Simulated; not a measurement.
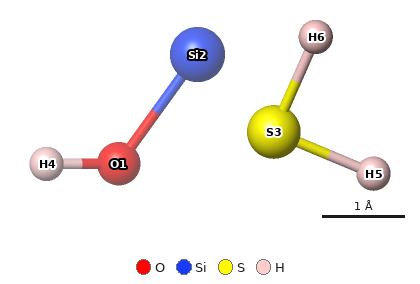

The structure as given in the input (ball-and-stick view, seen at a tilt; atoms are numbered from 1 in the order of the input). Bond lengths as drawn: H–O 0.96 Å, H–S 1.34 to 1.35 Å and O–Si 1.67 Å.

## Run report: SiH3SO, single-point calculation

System: SiH3SO, multiplicity 2.
Method: UKS B3LYP-D4/def2-TZVPP.

The geometry comes from this level: PBE0-D4/def2-TZVP.

Input file:
```yaml
crystal:
  periodic: [false, false, false]
  atoms:
    - {symbol: O, position_ang: [-0.614032, -0.436414, -1.320885]}
    - {symbol: Si, position_ang: [-0.573986, 0.749752, -0.143823]}
    - {symbol: S, position_ang: [1.073394, -0.622717, 1.446923]}
    - {symbol: H, position_ang: [-1.262049, -1.138244, -1.224912]}
    - {symbol: H, position_ang: [2.303630, -0.112545, 1.243758]}
    - {symbol: H, position_ang: [0.875018, 0.128177, 2.541782]}
basis:
  gaussian: {orbitals: def2-TZVPP}
magnetization: {spin_polarized: true, initial_magnetization: 1}
hamiltonian: {xc: {name: B3LYP}, dispersion: d4}
```

Run on 2 threads of Arm Neoverse V1, 23 GiB of memory available, shared host.

Launch command:
```bash
dft run in.yaml --threads 2 --pin off --events-out ev --progress --plain --max-ram 4352MiB
```

What the program printed:
```
Functional definition: B3LYP
  name "B3LYP"
  cite "Stephens, Devlin, Chabalowski & Frisch, J. Phys. Chem. 98, 11623 (1994) doi:10.1021/j100096a001"
  cite "Becke, Phys. Rev. A 38, 3098 (1988) doi:10.1103/PhysRevA.38.3098"
  cite "Lee, Yang & Parr, Phys. Rev. B 37, 785 (1988) doi:10.1103/PhysRevB.37.785"
  cite "Vosko, Wilk & Nusair, Can. J. Phys. 58, 1200 (1980) doi:10.1139/p80-159"
  parameter a0 = 0.2
  parameter ax = 0.72
  parameter ac = 0.81
  exchange = (1 - a0 - ax)*slater_x + ax*b88_x + a0*exact_x
  correlation = (1 - ac)*vwn_rpa_c + ac*lyp_c
915 factors; their error is unknown
mean field evaluation 1: about -20804.7810 eV, gradient 4.2e1 eV
mean field evaluation 2: about -20772.5991 eV, gradient 9.6e1 eV
mean field evaluation 4: about -20810.6477 eV, gradient 3.8e0 eV
mean field evaluation 8: about -20810.7289 eV, gradient 1.3e-1 eV
mean field evaluation 16: about -20810.7290 eV, gradient 3.5e-4 eV
mean field -20810.72900744 eV, -764.7801850048 hartree, gradient 4.6e-5 eV, S^2 0.756404; 0 other end points of the search recorded, 0 dependent functions left out
reference -20810.72923362 eV, -764.7801933164 hartree; 21, 20 occupied and 136, 137 virtual orbitals, 915 factors
Total energy: -20810.92459440 eV, -764.7873726928 hartree
```

Summary:

- outcome: converged
- total energy: −20810.9246 eV
- mean-field energy: −20810.7292 eV
- dispersion energy: −0.1954 eV
- ⟨S²⟩: 0.756
- SCF solution under orbital rotations: stable
- wall time: 3.9 s (CPU time 7.6 s)
- peak memory: 0.37 GiB
